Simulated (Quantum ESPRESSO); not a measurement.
# Magnetic state of Mn3ZnN from several starts

Wanted: the moments of Mn3ZnN and the energy of each order that was tried.

Main program and level: Quantum ESPRESSO 7.5; PBE; plane waves with GBRV 1.5 PBE potentials, no spin-orbit coupling.

### 1. Set-up

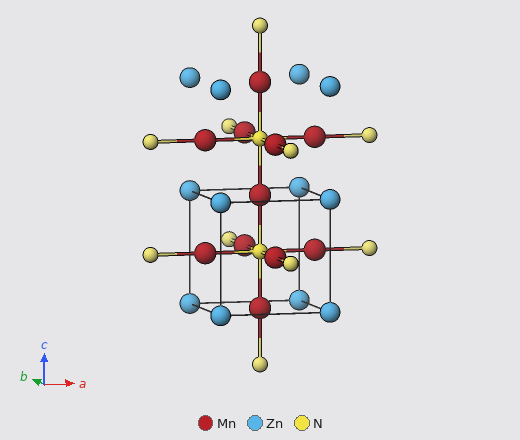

The cell as given, slightly off an axis (manganese red, zinc blue, nitrogen yellow). 1×1×2 cells are drawn. Some periodic images of atoms are drawn too.

The cell comes from the Crystallography Open Database.

### 2. Run 1 (ferro +++)

The signs are those of the starting moments on the seeded atoms, the atoms that are given a moment.

File pw.in:

```
&CONTROL
  calculation = 'scf'
  prefix = 'pwscf'
  outdir = './tmp'
  pseudo_dir = './pseudo'
  disk_io = 'nowf'
/
&SYSTEM
  ibrav = 0
  celldm(1) = 8
  nat = 5
  ntyp = 3
  ecutwfc = 40
  ecutrho = 280
  nbnd = 51
  occupations = 'smearing'
  smearing = 'fd'
  degauss = 0.00367493
  nspin = 2
  starting_magnetization(1) = 0.2333
  starting_magnetization(2) = 0
  starting_magnetization(3) = 0
/
&ELECTRONS
  conv_thr = 1d-08
  electron_maxstep = 150
  mixing_beta = 0.3
/
ATOMIC_SPECIES
Mn     54.9380 mn_pbe_v1.5.uspp.F.UPF
Zn     65.3800 zn_pbe_v1.uspp.F.UPF
N      14.0070 n_pbe_v1.2.uspp.F.UPF
CELL_PARAMETERS alat
   0.9217139172862    0.0000000000000    0.0000000000000
   0.0000000000000    0.9217139172862    0.0000000000000
   0.0000000000000    0.0000000000000    0.9217139172862
ATOMIC_POSITIONS crystal
Mn      0.0000000000    0.5000000000    0.5000000000
Mn      0.5000000000    0.0000000000    0.5000000000
Mn      0.5000000000    0.5000000000    0.0000000000
Zn      0.0000000000    0.0000000000    0.0000000000
N       0.5000000000    0.5000000000    0.5000000000
K_POINTS automatic
8 8 8 0 0 0
```

Run with:

```
$ OMP_NUM_THREADS=1 mpirun -n 4 pw.x -nk 4 -in pw.in > pw.out
```

Output:

```text
Program PWSCF v.7.5 starts

     Message from routine setup:
     using ibrav=0 with symmetry is DISCOURAGED, use correct ibrav instead

     K-points division:     npool     =       4
     Subspace diagonalization in iterative solution of the eigenvalue problem:

     G-vector sticks info
     --------------------
     sticks:   dense  smooth     PW     G-vecs:    dense   smooth      PW
     Sum        1201     681    221                31559    13613    2373

     Using Slab Decomposition

     bravais-lattice index     =            0
     lattice parameter (alat)  =       8.0000  a.u.
     unit-cell volume          =     400.9206 (a.u.)^3
     number of atoms/cell      =            5
     number of atomic types    =            3
     number of electrons       =        70.00
     number of Kohn-Sham states=           51
     kinetic-energy cutoff     =      40.0000  Ry
     charge density cutoff     =     280.0000  Ry
     scf convergence threshold =      1.0E-08
     mixing beta               =       0.3000
     number of iterations used =            8  plain     mixing
     Exchange-correlation= SLA  PW   PBE  PBE
                           (   1   4   3   4   0   0   0)

     celldm(1)=   8.000000  celldm(2)=   0.000000  celldm(3)=   0.000000
     celldm(4)=   0.000000  celldm(5)=   0.000000  celldm(6)=   0.000000

     crystal axes: (cart. coord. in units of alat)
               a(1) = (   0.921714   0.000000   0.000000 )
               a(2) = (   0.000000   0.921714   0.000000 )
               a(3) = (   0.000000   0.000000   0.921714 )

     reciprocal axes: (cart. coord. in units 2 pi/alat)
               b(1) = (  1.084935  0.000000  0.000000 )
               b(2) = (  0.000000  1.084935  0.000000 )
               b(3) = (  0.000000  0.000000  1.084935 )

     PseudoPot. # 1 for Mn read from file:
     mn_pbe_v1.5.uspp.F.UPF
     Pseudo is Ultrasoft + core correction, Zval = 15.0
     Generated by new atomic code, or converted to UPF format
     Using radial grid of  859 points,  6 beta functions with:
                l(1) =   0
                l(2) =   0
                l(3) =   1
                l(4) =   1
                l(5) =   2
                l(6) =   2
     Q(r) pseudized with  8 coefficients,  rinner =    0.950   0.950   0.950
                                                       0.950   0.950

     PseudoPot. # 2 for Zn read from file:
     zn_pbe_v1.uspp.F.UPF
     Pseudo is Ultrasoft, Zval = 20.0
     Generated by new atomic code, or converted to UPF format
     Using radial grid of  943 points,  6 beta functions with:
                l(1) =   0
                l(2) =   0
                l(3) =   1
                l(4) =   1
                l(5) =   2
                l(6) =   2
     Q(r) pseudized with  8 coefficients,  rinner =    1.100   1.100   1.100
                                                       1.100   1.100

     PseudoPot. # 3 for N  read from file:
     n_pbe_v1.2.uspp.F.UPF
     Pseudo is Ultrasoft + core correction, Zval =  5.0
     Generated by new atomic code, or converted to UPF format
     Using radial grid of  729 points,  4 beta functions with:
                l(1) =   0
                l(2) =   0
                l(3) =   1
                l(4) =   1
     Q(r) pseudized with  8 coefficients,  rinner =    0.900   0.900   0.900

     atomic species   valence    mass     pseudopotential
     Mn               15.00    54.93800     Mn( 1.00)
     Zn               20.00    65.38000     Zn( 1.00)
     N                 5.00    14.00700     N ( 1.00)

     Starting magnetic structure
     atomic species   magnetization
     Mn              0.233
     Zn              0.000
     N               0.000

     48 Sym. Ops., with inversion, found

   Cartesian axes

     site n.     atom                  positions (alat units)
         1        Mn     tau(   1) = (   0.0000000   0.4608570   0.4608570  )
         2        Mn     tau(   2) = (   0.4608570   0.0000000   0.4608570  )
         3        Mn     tau(   3) = (   0.4608570   0.4608570   0.0000000  )
         4        Zn     tau(   4) = (   0.0000000   0.0000000   0.0000000  )
         5        N      tau(   5) = (   0.4608570   0.4608570   0.4608570  )

     number of k points=    35  Fermi-Dirac smearing, width (Ry)=  0.0037
                       cart. coord. in units 2pi/alat
        k(    1) = (   0.0000000   0.0000000   0.0000000), wk =   0.0019531
        k(    2) = (   0.0000000   0.0000000   0.1356169), wk =   0.0117188
        k(    3) = (   0.0000000   0.0000000   0.2712338), wk =   0.0117188
        k(    4) = (   0.0000000   0.0000000   0.4068508), wk =   0.0117188
        k(    5) = (   0.0000000   0.0000000  -0.5424677), wk =   0.0058594
        [... 30 further k-points ...]

     Dense  grid:    31559 G-vectors     FFT dimensions: (  40,  40,  40)

     Smooth grid:    13613 G-vectors     FFT dimensions: (  30,  30,  30)

     Check: negative core charge=   -0.000057
     Generating pointlists ...
     new r_m :   0.1901 (alat units)  1.5208 (a.u.) for type    1
     new r_m :   0.2688 (alat units)  2.1508 (a.u.) for type    2
     new r_m :   0.1901 (alat units)  1.5208 (a.u.) for type    3

     Initial potential from superposition of free atoms

     starting charge      68.4996, renormalised to      70.0000
     Starting wfcs are   56 randomized atomic wfcs

     Self-consistent Calculation

     iteration #  1     ecut=    40.00 Ry     beta= 0.30
     Davidson diagonalization with overlap
     ethr =  1.00E-02,  avg # of iterations =  3.2

     total energy              =   -1107.75623520 Ry
     estimated scf accuracy    <      18.72312404 Ry

     total magnetization       =     7.97 Bohr mag/cell
     absolute magnetization    =     8.18 Bohr mag/cell

     iteration #  2     ecut=    40.00 Ry     beta= 0.30
     Davidson diagonalization with overlap
     ethr =  1.00E-02,  avg # of iterations =  2.2

     total energy              =   -1114.99966638 Ry
     estimated scf accuracy    <       9.30313367 Ry

     total magnetization       =     6.72 Bohr mag/cell
     absolute magnetization    =     7.21 Bohr mag/cell

     iteration #  3     ecut=    40.00 Ry     beta= 0.30
     Davidson diagonalization with overlap
     ethr =  1.00E-02,  avg # of iterations =  1.7

     total energy              =   -1115.41698041 Ry
     estimated scf accuracy    <       1.43867836 Ry

     total magnetization       =     8.37 Bohr mag/cell
     absolute magnetization    =     8.93 Bohr mag/cell

     [... further iterations left out ...]

     iteration # 13     ecut=    40.00 Ry     beta= 0.30
     Davidson diagonalization with overlap
     ethr =  3.87E-08,  avg # of iterations =  2.2

     total energy              =   -1115.38352414 Ry
     estimated scf accuracy    <       0.00001481 Ry

     total magnetization       =     7.86 Bohr mag/cell
     absolute magnetization    =     8.53 Bohr mag/cell

     iteration # 14     ecut=    40.00 Ry     beta= 0.30
     Davidson diagonalization with overlap
     ethr =  2.12E-08,  avg # of iterations =  2.2

     total energy              =   -1115.38353241 Ry
     estimated scf accuracy    <       0.00000162 Ry

     total magnetization       =     7.83 Bohr mag/cell
     absolute magnetization    =     8.50 Bohr mag/cell

     iteration # 15     ecut=    40.00 Ry     beta= 0.30
     Davidson diagonalization with overlap
     ethr =  2.31E-09,  avg # of iterations =  2.0

     total energy              =   -1115.38353313 Ry
     estimated scf accuracy    <       0.00000008 Ry

     total magnetization       =     7.82 Bohr mag/cell
     absolute magnetization    =     8.50 Bohr mag/cell

     iteration # 16     ecut=    40.00 Ry     beta= 0.30
     Davidson diagonalization with overlap
     ethr =  1.12E-10,  avg # of iterations =  2.0

     Magnetic moment per site  (integrated on atomic sphere of radius R)
     atom   1 (R=0.190)  charge= 12.0256  magn=  2.3399
     atom   2 (R=0.190)  charge= 12.0256  magn=  2.3399
     atom   3 (R=0.190)  charge= 12.0256  magn=  2.3399
     atom   4 (R=0.269)  charge= 18.9397  magn= -0.1010
     atom   5 (R=0.190)  charge=  4.3052  magn= -0.0935

     End of self-consistent calculation

     [... lines left out ...]
     the Fermi energy is    15.7076 ev

!    total energy              =   -1115.38353325 Ry
     estimated scf accuracy    <          3.3E-09 Ry
     smearing contrib. (-TS)   =      -0.00327927 Ry
     internal energy E=F+TS    =   -1115.38025398 Ry

     The total energy is F=E-TS. E is the sum of the following terms:
     one-electron contribution =    -646.02227322 Ry
     hartree contribution      =     357.83682372 Ry
     xc contribution           =    -127.47568796 Ry
     ewald contribution        =    -699.71911651 Ry

     total magnetization       =     7.82 Bohr mag/cell
     absolute magnetization    =     8.50 Bohr mag/cell

     convergence has been achieved in  16 iterations

=------------------------------------------------------------------------------=
   JOB DONE.
=------------------------------------------------------------------------------=
```

It took 25 s on 4 MPI ranks of Intel Xeon 6975P-C (Granite Rapids), shared host; peak memory 0.48 GiB; 99 s of CPU time.

Spin moment in the atom's sphere by atom:

```
atom  spin moment in the atom's sphere (μB)
 Mn1                                   2.34
 Mn2                                   2.34
 Mn3                                   2.34
 Zn4                                  -0.10
  N5                                  -0.09
```

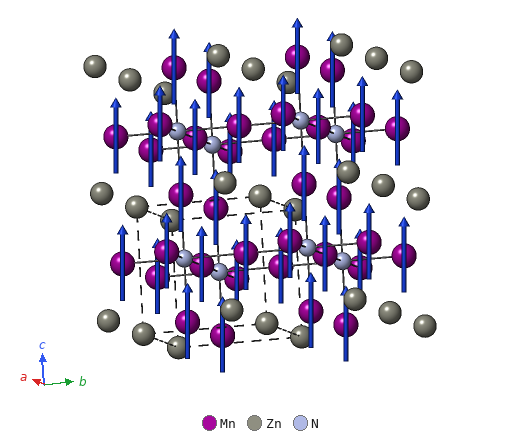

Spin moment in the atom's sphere as arrows, the longest 2.34 μB. Up and down stand for the sign. Arrows give size and sign along the axis of quantisation, drawn up and down the page. 2×2×2 cells are drawn. Some periodic images of atoms are drawn too.

This step gave:

| Property | Result |
| --- | --- |
| smearing term TS | 0.04462 eV |
| magnetization | 7.823 μB |
| absolute magnetization | 8.497 μB |
| final state | ferromagnetic |

### 3. Run 2, typed as antiferro q=(0,0,1/2) +−+−+−

The cell is doubled to 10 atoms to hold this order. The wavevector q is in fractions of the reciprocal vectors of the crystal's primitive cell, as the cells of these inputs are built from it; moments change sign between cells as cos(2π q·R).

File pw.in:

```
&CONTROL
  calculation = 'scf'
  prefix = 'pwscf'
  outdir = './tmp'
  pseudo_dir = './pseudo'
  disk_io = 'nowf'
/
&SYSTEM
  ibrav = 0
  celldm(1) = 8
  nat = 10
  ntyp = 4
  ecutwfc = 40
  ecutrho = 280
  nbnd = 86
  occupations = 'smearing'
  smearing = 'fd'
  degauss = 0.00367493
  nspin = 2
  starting_magnetization(1) = 0.2333
  starting_magnetization(2) = -0.2333
  starting_magnetization(3) = 0
  starting_magnetization(4) = 0
/
&ELECTRONS
  conv_thr = 2d-08
  electron_maxstep = 150
  mixing_beta = 0.3
/
ATOMIC_SPECIES
Mn1    54.9380 mn_pbe_v1.5.uspp.F.UPF
Mn2    54.9380 mn_pbe_v1.5.uspp.F.UPF
Zn     65.3800 zn_pbe_v1.uspp.F.UPF
N      14.0070 n_pbe_v1.2.uspp.F.UPF
CELL_PARAMETERS alat
   0.9217139172862    0.0000000000000    0.0000000000000
   0.0000000000000    0.9217139172862    0.0000000000000
   0.0000000000000    0.0000000000000    1.8434278345724
ATOMIC_POSITIONS crystal
Mn1     0.0000000000    0.5000000000    0.2500000000
Mn2     0.0000000000    0.5000000000    0.7500000000
Mn1     0.5000000000    0.0000000000    0.2500000000
Mn2     0.5000000000    0.0000000000    0.7500000000
Mn1     0.5000000000    0.5000000000    0.0000000000
Mn2     0.5000000000    0.5000000000    0.5000000000
Zn      0.0000000000    0.0000000000    0.0000000000
Zn      0.0000000000    0.0000000000    0.5000000000
N       0.5000000000    0.5000000000    0.2500000000
N       0.5000000000    0.5000000000    0.7500000000
K_POINTS automatic
8 8 4 0 0 0
```

Output:

```text
[banner, memory and clock lines left out]
Program PWSCF v.7.5 starts

     Message from routine setup:
     using ibrav=0 with symmetry is DISCOURAGED, use correct ibrav instead

     bravais-lattice index     =            0
     lattice parameter (alat)  =       8.0000  a.u.
     unit-cell volume          =     801.8412 (a.u.)^3
     number of atoms/cell      =           10
     number of atomic types    =            4
     number of electrons       =       140.00
     number of Kohn-Sham states=           86
     kinetic-energy cutoff     =      40.0000  Ry
     charge density cutoff     =     280.0000  Ry
     scf convergence threshold =      2.0E-08
     mixing beta               =       0.3000
     number of iterations used =            8  plain     mixing
     Exchange-correlation= SLA  PW   PBE  PBE
                           (   1   4   3   4   0   0   0)

     celldm(1)=   8.000000  celldm(2)=   0.000000  celldm(3)=   0.000000
     celldm(4)=   0.000000  celldm(5)=   0.000000  celldm(6)=   0.000000

     crystal axes: (cart. coord. in units of alat)
               a(1) = (   0.921714   0.000000   0.000000 )
               a(2) = (   0.000000   0.921714   0.000000 )
               a(3) = (   0.000000   0.000000   1.843428 )

     reciprocal axes: (cart. coord. in units 2 pi/alat)
               b(1) = (  1.084935  0.000000  0.000000 )
               b(2) = (  0.000000  1.084935  0.000000 )
               b(3) = (  0.000000  0.000000  0.542468 )

     PseudoPot. # 1 for Mn read from file:
     mn_pbe_v1.5.uspp.F.UPF
     Pseudo is Ultrasoft + core correction, Zval = 15.0

     PseudoPot. # 2 for Mn read from file:
     mn_pbe_v1.5.uspp.F.UPF
     Pseudo is Ultrasoft + core correction, Zval = 15.0

     PseudoPot. # 3 for Zn read from file:
     zn_pbe_v1.uspp.F.UPF
     Pseudo is Ultrasoft, Zval = 20.0

     PseudoPot. # 4 for N  read from file:
     n_pbe_v1.2.uspp.F.UPF
     Pseudo is Ultrasoft + core correction, Zval =  5.0

     atomic species   valence    mass     pseudopotential
     Mn1              15.00    54.93800     Mn( 1.00)
     Mn2              15.00    54.93800     Mn( 1.00)
     Zn               20.00    65.38000     Zn( 1.00)
     N                 5.00    14.00700     N ( 1.00)

     Starting magnetic structure
     atomic species   magnetization
     Mn1             0.233
     Mn2            -0.233
     Zn              0.000
     N               0.000

      8 Sym. Ops. (no inversion) found

   Cartesian axes

     site n.     atom                  positions (alat units)
         1        Mn1    tau(   1) = (   0.0000000   0.4608570   0.4608570  )
         2        Mn2    tau(   2) = (   0.0000000   0.4608570   1.3825709  )
         3        Mn1    tau(   3) = (   0.4608570   0.0000000   0.4608570  )
         4        Mn2    tau(   4) = (   0.4608570   0.0000000   1.3825709  )
         5        Mn1    tau(   5) = (   0.4608570   0.4608570   0.0000000  )
         6        Mn2    tau(   6) = (   0.4608570   0.4608570   0.9217139  )
         7        Zn     tau(   7) = (   0.0000000   0.0000000   0.0000000  )
         8        Zn     tau(   8) = (   0.0000000   0.0000000   0.9217139  )
         9        N      tau(   9) = (   0.4608570   0.4608570   0.4608570  )
        10        N      tau(  10) = (   0.4608570   0.4608570   1.3825709  )

     number of k points=    45  Fermi-Dirac smearing, width (Ry)=  0.0037
                       cart. coord. in units 2pi/alat
        k(    1) = (   0.0000000   0.0000000   0.0000000), wk =   0.0039062
        k(    2) = (   0.0000000   0.0000000   0.1356169), wk =   0.0078125
        k(    3) = (   0.0000000   0.0000000  -0.2712338), wk =   0.0039062
        k(    4) = (   0.0000000   0.1356169   0.0000000), wk =   0.0156250
        k(    5) = (   0.0000000   0.1356169   0.1356169), wk =   0.0312500
        [... 40 further k-points ...]

     Dense  grid:    63327 G-vectors     FFT dimensions: (  40,  40,  80)

     Smooth grid:    27371 G-vectors     FFT dimensions: (  30,  30,  60)

     Check: negative core charge=   -0.000057
     Generating pointlists ...
     new r_m :   0.1901 (alat units)  1.5208 (a.u.) for type    1
     new r_m :   0.1901 (alat units)  1.5208 (a.u.) for type    2
     new r_m :   0.2688 (alat units)  2.1508 (a.u.) for type    3
     new r_m :   0.1901 (alat units)  1.5208 (a.u.) for type    4

     Initial potential from superposition of free atoms

     starting charge     136.9992, renormalised to     140.0000
     Starting wfcs are  112 randomized atomic wfcs

     Self-consistent Calculation

     iteration #  1     ecut=    40.00 Ry     beta= 0.30
     Davidson diagonalization with overlap
     ethr =  1.00E-02,  avg # of iterations =  2.0

     total energy              =   -2216.73132247 Ry
     estimated scf accuracy    <      34.95376546 Ry

     total magnetization       =     0.00 Bohr mag/cell
     absolute magnetization    =    15.97 Bohr mag/cell

     iteration #  2     ecut=    40.00 Ry     beta= 0.30
     Davidson diagonalization with overlap
     ethr =  1.00E-02,  avg # of iterations =  3.0

     total energy              =   -2230.16999560 Ry
     estimated scf accuracy    <      16.43237448 Ry

     total magnetization       =    -0.00 Bohr mag/cell
     absolute magnetization    =    15.14 Bohr mag/cell

     [... further iterations left out ...]

     iteration # 26     ecut=    40.00 Ry     beta= 0.30
     Davidson diagonalization with overlap
     ethr =  7.23E-11,  avg # of iterations =  1.7

     total energy              =   -2230.78284469 Ry
     estimated scf accuracy    <       0.00000005 Ry

     total magnetization       =    -0.00 Bohr mag/cell
     absolute magnetization    =    17.20 Bohr mag/cell

     iteration # 27     ecut=    40.00 Ry     beta= 0.30
     Davidson diagonalization with overlap
     ethr =  3.73E-11,  avg # of iterations =  3.8

     Magnetic moment per site  (integrated on atomic sphere of radius R)
     atom   1 (R=0.190)  charge= 12.0238  magn=  2.5146
     atom   2 (R=0.190)  charge= 12.0238  magn= -2.5146
     atom   3 (R=0.190)  charge= 12.0238  magn=  2.5146
     atom   4 (R=0.190)  charge= 12.0238  magn= -2.5146
     atom   5 (R=0.190)  charge= 12.0115  magn=  2.0746
     atom   6 (R=0.190)  charge= 12.0115  magn= -2.0746
     atom   7 (R=0.269)  charge= 18.9455  magn= -0.0322
     atom   8 (R=0.269)  charge= 18.9455  magn=  0.0322
     atom   9 (R=0.190)  charge=  4.3134  magn= -0.0578
     atom  10 (R=0.190)  charge=  4.3134  magn=  0.0578

     End of self-consistent calculation

     [... lines left out ...]
     the Fermi energy is    15.6722 ev

!    total energy              =   -2230.78284482 Ry
     estimated scf accuracy    <       0.00000002 Ry
     smearing contrib. (-TS)   =      -0.00559141 Ry
     internal energy E=F+TS    =   -2230.77725341 Ry

     The total energy is F=E-TS. E is the sum of the following terms:
     one-electron contribution =   -1291.89588865 Ry
     hartree contribution      =     715.52260860 Ry
     xc contribution           =    -254.96574033 Ry
     ewald contribution        =   -1399.43823303 Ry

     total magnetization       =    -0.00 Bohr mag/cell
     absolute magnetization    =    17.20 Bohr mag/cell

     convergence has been achieved in  27 iterations
```

Run time: 4.6 min. Hardware: 4 MPI ranks; peak memory 1 GiB; 19 min of CPU time.

Spin moment in the atom's sphere by atom:

```csv
atom,spin moment in the atom's sphere (μB)
Mn1,2.51
Mn2,-2.51
Mn3,2.51
Mn4,-2.51
Mn5,2.07
Mn6,-2.07
Zn7,-0.03
Zn8,0.03
N9,-0.06
N10,0.06
```

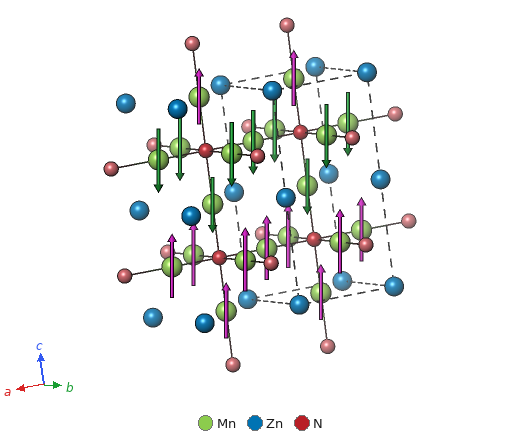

Spin moment in the atom's sphere as arrows, the longest 2.51 μB. Up and down stand for the sign. Arrows give size and sign along the axis of quantisation, drawn up and down the page. The two directions have two colours. 2×1×1 cells are drawn. Some periodic images of atoms are drawn too.

This step gave:

| Quantity | Value |
| --- | --- |
| smearing term TS | 0.07607 eV |
| magnetization | 0 μB |
| absolute magnetization | 17.20 μB |
| final state | antiferromagnetic |

(Part 1 of 2 ends here.)

[Logs and program files are shortened in this print: banners, set-up blocks, solver, clock and traceback lines can be left out without a mark of their own.]

[Logs are printed without paths, hosts, clocks, repeated set-up lines and the standing remarks that a program may print on its own settings, such as how far it seeks lower states.]

[Hosts, paths, dates, database ids (printed as entryN), source tags and the programs' standing remarks are cut or masked in the printed files.]

[Where a cell is said to come from a database of computed structures, the database is the Materials Project.]
